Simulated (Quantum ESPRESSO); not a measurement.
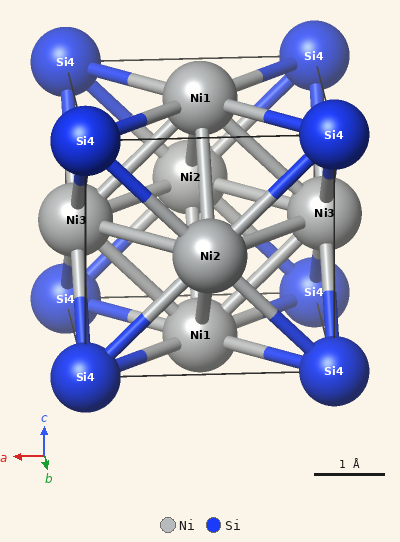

**Figure 1.** The input geometry (ball-and-stick view of the cell of the calculation, seen at an oblique angle; atoms are numbered from 1 in the order of the input). An atom can appear more than once, as a periodic image.

Single-point calculation, with input and output: Ni₃Si (part 1 of 2)

The run: single-point calculation of Ni₃Si (Pm-3m, 4 atoms in the cell). Method and program: Kohn-Sham DFT of a periodic cell, AM05, PseudoDojo 0.4.1 SR PBE standard, spin-polarised (Quantum ESPRESSO 7.5).

The structure derives from an entry of the Crystallography Open Database. The volume is scaled by 1.06.

## Input file
```
&CONTROL
  calculation = 'scf'
  prefix = 'pwscf'
  outdir = './tmp'
  pseudo_dir = './pseudo'
  tprnfor = .true.
  tstress = .true.
  disk_io = 'nowf'
/
&SYSTEM
  ibrav = 0
  nat = 4
  ntyp = 2
  ecutwfc = 98
  nbnd = 42
  input_dft = 'XC-000I-000I-120L-135L-000I-000I'
  occupations = 'smearing'
  smearing = 'fd'
  degauss = 0.00367493
  nspin = 2
  starting_magnetization(1) = 0.0556
  starting_magnetization(2) = 0
/
&ELECTRONS
  conv_thr = 8d-10
  electron_maxstep = 120
  mixing_beta = 0.3
/
ATOMIC_SPECIES
Ni    58.6934 Ni.upf
Si    28.0850 Si.upf
CELL_PARAMETERS angstrom
   3.6114686170    0.0000000000    0.0000000000
   0.0000000000    3.6114686170    0.0000000000
   0.0000000000    0.0000000000    3.6114686170
ATOMIC_POSITIONS crystal
Ni     0.5000000000    0.5000000000    0.0000000000
Ni     0.5000000000    0.0000000000    0.5000000000
Ni     0.0000000000    0.5000000000    0.5000000000
Si     0.0000000000    0.0000000000    0.0000000000
K_POINTS automatic
4 4 4 0 0 0
```

Run on 1 thread of INTEL XEON PLATINUM @ 2.30GHz (Emerald Rapids), 24 GiB of memory available, shared host.

Launched with:
```bash
OMP_NUM_THREADS=1 pw.x -in pw.in > pw.out
```

## Output
```
This program is part of the open-source Quantum ESPRESSO suite
     for quantum simulation of materials; please cite
         "P. Giannozzi et al., J. Phys.:Condens. Matter 21 395502 (2009);
         "P. Giannozzi et al., J. Phys.:Condens. Matter 29 465901 (2017);
         "P. Giannozzi et al., J. Chem. Phys. 152 154105 (2020);
          URL
     in publications or presentations arising from this work. More details at

     IMPORTANT: XC functional enforced from input :
     Exchange-correlation= XC-000I-000I-120L-135L-000I-000I
                           (   0   0 120 135   0   0   0)
     Any further DFT definition will be discarded
     Please, verify this is what you really want

     Message from routine setup:
     using ibrav=0 with symmetry is DISCOURAGED, use correct ibrav instead

     G-vector sticks info
     --------------------
     sticks:   dense  smooth     PW     G-vecs:    dense   smooth      PW
     Sum        1457    1457    421                41851    41851    6619

     Using Slab Decomposition

     bravais-lattice index     =            0
     lattice parameter (alat)  =       6.8247  a.u.
     unit-cell volume          =     317.8690 (a.u.)^3
     number of atoms/cell      =            4
     number of atomic types    =            2
     number of electrons       =        58.00
     number of Kohn-Sham states=           42
     kinetic-energy cutoff     =      98.0000  Ry
     charge density cutoff     =     392.0000  Ry
     scf convergence threshold =      8.0E-10
     mixing beta               =       0.3000
     number of iterations used =            8  plain     mixing
     Exchange-correlation= XC-000I-000I-120L-135L-000I-000I
                           (   0   0 120 135   0   0   0)

     celldm(1)=   6.824687  celldm(2)=   0.000000  celldm(3)=   0.000000
     celldm(4)=   0.000000  celldm(5)=   0.000000  celldm(6)=   0.000000

     crystal axes: (cart. coord. in units of alat)
               a(1) = (   1.000000   0.000000   0.000000 )
               a(2) = (   0.000000   1.000000   0.000000 )
               a(3) = (   0.000000   0.000000   1.000000 )

     reciprocal axes: (cart. coord. in units 2 pi/alat)
               b(1) = (  1.000000  0.000000  0.000000 )
               b(2) = (  0.000000  1.000000  0.000000 )
               b(3) = (  0.000000  0.000000  1.000000 )

     PseudoPot. # 1 for Ni read from file:
     Ni.upf
     Pseudo is Norm-conserving + core correction, Zval = 18.0
     Generated using ONCVPSP code by D. R. Hamann
     Using radial grid of 1372 points,  6 beta functions with:
                l(1) =   0
                l(2) =   0
                l(3) =   1
                l(4) =   1
                l(5) =   2
                l(6) =   2

     PseudoPot. # 2 for Si read from file:
     Si.upf
     Pseudo is Norm-conserving + core correction, Zval =  4.0
     Generated using ONCVPSP code by D. R. Hamann
     Using radial grid of 1510 points,  6 beta functions with:
                l(1) =   0
                l(2) =   0
                l(3) =   1
                l(4) =   1
                l(5) =   2
                l(6) =   2

     atomic species   valence    mass     pseudopotential
     Ni               18.00    58.69340     Ni( 1.00)
     Si                4.00    28.08500     Si( 1.00)

     Starting magnetic structure
     atomic species   magnetization
     Ni              0.056
     Si              0.000

     48 Sym. Ops., with inversion, found

   Cartesian axes

     site n.     atom                  positions (alat units)
         1        Ni     tau(   1) = (   0.5000000   0.5000000   0.0000000  )
         2        Ni     tau(   2) = (   0.5000000   0.0000000   0.5000000  )
         3        Ni     tau(   3) = (   0.0000000   0.5000000   0.5000000  )
         4        Si     tau(   4) = (   0.0000000   0.0000000   0.0000000  )

     number of k points=    10  Fermi-Dirac smearing, width (Ry)=  0.0037
                       cart. coord. in units 2pi/alat
        k(    1) = (   0.0000000   0.0000000   0.0000000), wk =   0.0156250
        k(    2) = (   0.0000000   0.0000000   0.2500000), wk =   0.0937500
        k(    3) = (   0.0000000   0.0000000  -0.5000000), wk =   0.0468750
        k(    4) = (   0.0000000   0.2500000   0.2500000), wk =   0.1875000
        k(    5) = (   0.0000000   0.2500000  -0.5000000), wk =   0.1875000
        k(    6) = (   0.0000000  -0.5000000  -0.5000000), wk =   0.0468750
        k(    7) = (   0.2500000   0.2500000   0.2500000), wk =   0.1250000
        k(    8) = (   0.2500000   0.2500000  -0.5000000), wk =   0.1875000
        k(    9) = (   0.2500000  -0.5000000  -0.5000000), wk =   0.0937500
        k(   10) = (  -0.5000000  -0.5000000  -0.5000000), wk =   0.0156250

     Dense  grid:    41851 G-vectors     FFT dimensions: (  45,  45,  45)

     WARNING: libxc functional with ID  120 depends
      on external parameters: check the user_guide of
      QE if you need to modify them or to check their
      default values.

     WARNING: libxc functional with ID  135 depends
      on external parameters: check the user_guide of
      QE if you need to modify them or to check their
      default values.
     Generating pointlists ...
     new r_m :   0.2917 (alat units)  1.9906 (a.u.) for type    1
     new r_m :   0.2917 (alat units)  1.9906 (a.u.) for type    2

     Initial potential from superposition of free atoms

     starting charge      57.9987, renormalised to      58.0000
     Starting wfcs are   34 randomized atomic wfcs +    8 random wfcs

     Self-consistent Calculation

     iteration #  1     ecut=    98.00 Ry     beta= 0.30
     Davidson diagonalization with overlap
     ethr =  1.00E-02,  avg # of iterations =  4.1

     Threshold (ethr) on eigenvalues was too large:
     Diagonalizing with lowered threshold

     Davidson diagonalization with overlap
     ethr =  3.50E-04,  avg # of iterations =  2.5

     total energy              =   -1013.47158910 Ry
     estimated scf accuracy    <       0.19965996 Ry

     total magnetization       =     0.71 Bohr mag/cell
     absolute magnetization    =     1.06 Bohr mag/cell

     iteration #  2     ecut=    98.00 Ry     beta= 0.30
     Davidson diagonalization with overlap
     ethr =  3.44E-04,  avg # of iterations =  2.2

     total energy              =   -1013.49586137 Ry
     estimated scf accuracy    <       0.06690542 Ry

     total magnetization       =     0.69 Bohr mag/cell
     absolute magnetization    =     1.06 Bohr mag/cell

     iteration #  3     ecut=    98.00 Ry     beta= 0.30
     Davidson diagonalization with overlap
     ethr =  1.15E-04,  avg # of iterations =  1.1

     total energy              =   -1013.50592308 Ry
     estimated scf accuracy    <       0.02644991 Ry

     total magnetization       =     0.53 Bohr mag/cell
     absolute magnetization    =     0.90 Bohr mag/cell

     iteration #  4     ecut=    98.00 Ry     beta= 0.30
     Davidson diagonalization with overlap
     ethr =  4.56E-05,  avg # of iterations =  1.9

     total energy              =   -1013.50972840 Ry
     estimated scf accuracy    <       0.00499913 Ry

     total magnetization       =     0.41 Bohr mag/cell
     absolute magnetization    =     0.68 Bohr mag/cell

     iteration #  5     ecut=    98.00 Ry     beta= 0.30
     Davidson diagonalization with overlap
     ethr =  8.62E-06,  avg # of iterations =  3.5

     total energy              =   -1013.51114136 Ry
     estimated scf accuracy    <       0.00142205 Ry

     total magnetization       =     0.26 Bohr mag/cell
     absolute magnetization    =     0.45 Bohr mag/cell

     iteration #  6     ecut=    98.00 Ry     beta= 0.30
     Davidson diagonalization with overlap
     ethr =  2.45E-06,  avg # of iterations =  1.7

     total energy              =   -1013.51144383 Ry
     estimated scf accuracy    <       0.00054602 Ry

     total magnetization       =     0.19 Bohr mag/cell
     absolute magnetization    =     0.35 Bohr mag/cell

     iteration #  7     ecut=    98.00 Ry     beta= 0.30
     Davidson diagonalization with overlap
     ethr =  9.41E-07,  avg # of iterations =  2.0

     total energy              =   -1013.51186615 Ry
     estimated scf accuracy    <       0.00008228 Ry

     total magnetization       =     0.09 Bohr mag/cell
     absolute magnetization    =     0.15 Bohr mag/cell

     iteration #  8     ecut=    98.00 Ry     beta= 0.30
     Davidson diagonalization with overlap
     ethr =  1.42E-07,  avg # of iterations =  1.1

     total energy              =   -1013.51185725 Ry
     estimated scf accuracy    <       0.00004392 Ry

     total magnetization       =     0.08 Bohr mag/cell
     absolute magnetization    =     0.13 Bohr mag/cell

     iteration #  9     ecut=    98.00 Ry     beta= 0.30
     Davidson diagonalization with overlap
     ethr =  7.57E-08,  avg # of iterations =  2.0

     total energy              =   -1013.51193304 Ry
     estimated scf accuracy    <       0.00000682 Ry

     total magnetization       =     0.02 Bohr mag/cell
     absolute magnetization    =     0.04 Bohr mag/cell

     iteration # 10     ecut=    98.00 Ry     beta= 0.30
     Davidson diagonalization with overlap
     ethr =  1.18E-08,  avg # of iterations =  2.0

     total energy              =   -1013.51194384 Ry
     estimated scf accuracy    <       0.00000278 Ry

     total magnetization       =     0.00 Bohr mag/cell
     absolute magnetization    =     0.01 Bohr mag/cell

     iteration # 11     ecut=    98.00 Ry     beta= 0.30
     Davidson diagonalization with overlap
     ethr =  4.79E-09,  avg # of iterations =  1.6

     total energy              =   -1013.51194334 Ry
     estimated scf accuracy    <       0.00000059 Ry

     total magnetization       =     0.01 Bohr mag/cell
     absolute magnetization    =     0.01 Bohr mag/cell

     iteration # 12     ecut=    98.00 Ry     beta= 0.30
     Davidson diagonalization with overlap
     ethr =  1.02E-09,  avg # of iterations =  2.0

     total energy              =   -1013.51194540 Ry
     estimated scf accuracy    <       0.00000003 Ry

     total magnetization       =    -0.00 Bohr mag/cell
     absolute magnetization    =     0.00 Bohr mag/cell

     iteration # 13     ecut=    98.00 Ry     beta= 0.30
     Davidson diagonalization with overlap
     ethr =  5.59E-11,  avg # of iterations =  2.0

     total energy              =   -1013.51194541 Ry
     estimated scf accuracy    <          9.7E-09 Ry

     total magnetization       =    -0.00 Bohr mag/cell
     absolute magnetization    =     0.00 Bohr mag/cell

     iteration # 14     ecut=    98.00 Ry     beta= 0.30
     Davidson diagonalization with overlap
     ethr =  1.67E-11,  avg # of iterations =  2.0

     Magnetic moment per site  (integrated on atomic sphere of radius R)
     atom   1 (R=0.292)  charge= 16.8374  magn= -0.0000
     atom   2 (R=0.292)  charge= 16.8374  magn= -0.0000
     atom   3 (R=0.292)  charge= 16.8374  magn= -0.0000
     atom   4 (R=0.292)  charge=  2.1210  magn=  0.0000

     End of self-consistent calculation

 ------ SPIN UP ------------

          k = 0.0000 0.0000 0.0000 (  5185 PWs)   bands (ev):

   -87.1632 -87.1394 -87.1394 -47.5934 -47.5934 -47.5934 -47.5562 -47.5562
   -47.5562 -47.4196 -47.4196 -47.4196   4.5295  11.4400  12.2269  12.2269
    12.6915  12.6915  12.6915  14.4710  14.4710  14.4710  15.0212  15.0212
    15.0212  15.3216  15.3216  15.5917  15.8483  15.8483  15.8483  19.8858
    21.7144  21.7144  25.6813  25.6813  25.6813  29.0490  29.0490  29.1998
    29.1999  29.1999

          k = 0.0000 0.0000 0.2500 (  5202 PWs)   bands (ev):
```

Timing: the AM05 single point behind this (4 atoms in its input) needed 55 s (wall time) on one thread of Intel Xeon Platinum 8581C (Emerald Rapids). The machine was shared with other jobs, which can slow a run.
